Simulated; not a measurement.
# Li_i in Li₂O: formation energy and charge states

A Li interstitial, placed in a void with 8 neighbours (Li_i) in Li₂O (Fm3̄m), in a supercell of 81 atoms. The energies are HSE06 results of an electronic-structure code. Zero on the horizontal axis is the valence edge.

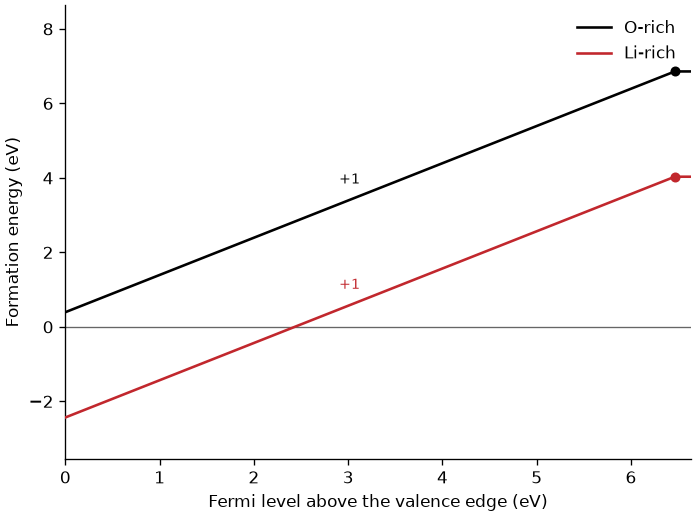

From the valence edge to the conduction edge the lowest charge state goes +1 → 0. The transition level is ε(+1/0) = 6.46 eV, counted from the valence edge. ε(+1/0) lies so close to a band edge that a cell of 81 atoms can't tell it from a shallow level. Going from O-rich to Li-rich conditions lowers all formation energies by 2.83 eV and leaves the transition levels where they are. Under Li-rich conditions the energy falls below zero for some positions of the Fermi level, where the crystal would take up the defect by itself. Each limit is set by that element alone; where another compound of these elements is stable, the true range is narrower. Charge states from +1 to −1 were run. In charge state −1 carriers would sit in a band of the host, so it is left out. Only this site was run; in some charge states another one may be lower. Charged states carry corrections for the periodic images and the potential's zero, of up to 0.40 eV. The gap is 6.64 eV in HSE06; for gaps this wide it too falls short as a rule.

Unless a measurement is named, the values are calculated.

Measured cost of this study's runs, whether or not they are used above, all on 8 threads of Arm Neoverse V2, shared host:

| run | level | formula | atoms | charge | k-mesh | cutoff | runs | wall time |
| --- | --- | --- | --- | --- | --- | --- | --- | --- |
| relaxation of atoms, from a saved state | HSE06 | Li55O27 | 82 | -1 | 1×1×1 | 420 eV | 1 | 81 s |
| relaxation of atoms, from a saved state | HSE06, spin-polarised | Li55O27 | 82 | 0 | 1×1×1 | 420 eV | 1 | 9.5 min |
| relaxation of atoms, from a saved state | HSE06 | Li55O27 | 82 | +1 | 1×1×1 | 420 eV | 1 | 45 s |
| SCF, from a saved state | HSE06 | Li55O27 | 82 | -1 | 1×1×1 | 420 eV | 2 | 23 s to 13 min each |
| SCF and fields at the nuclei, from a saved state | HSE06, spin-polarised | Li55O27 | 82 | 0 | 1×1×1 | 420 eV | 1 | 65 s |
| SCF, from a saved state | HSE06 | Li55O27 | 82 | +1 | 1×1×1 | 420 eV | 2 | 25 to 66 s each |
| SCF and bands | HSE06 | Li2O | 3 | 0 | 3×3×3 | 420 eV | 2 | 11 s to 2.5 min each |
| SCF, from a saved state | HSE06, spin-polarised | Li55O27 | 82 | 0 | 1×1×1 | 420 eV | 1 | 2.8 min |
| place-levels (post-processing) | HSE06 | Li55O27 | 82 | 0 | – | – | 1 | 0.17 s |

Each time is that of one step. Some steps read the files of earlier runs, which need not all be listed here.
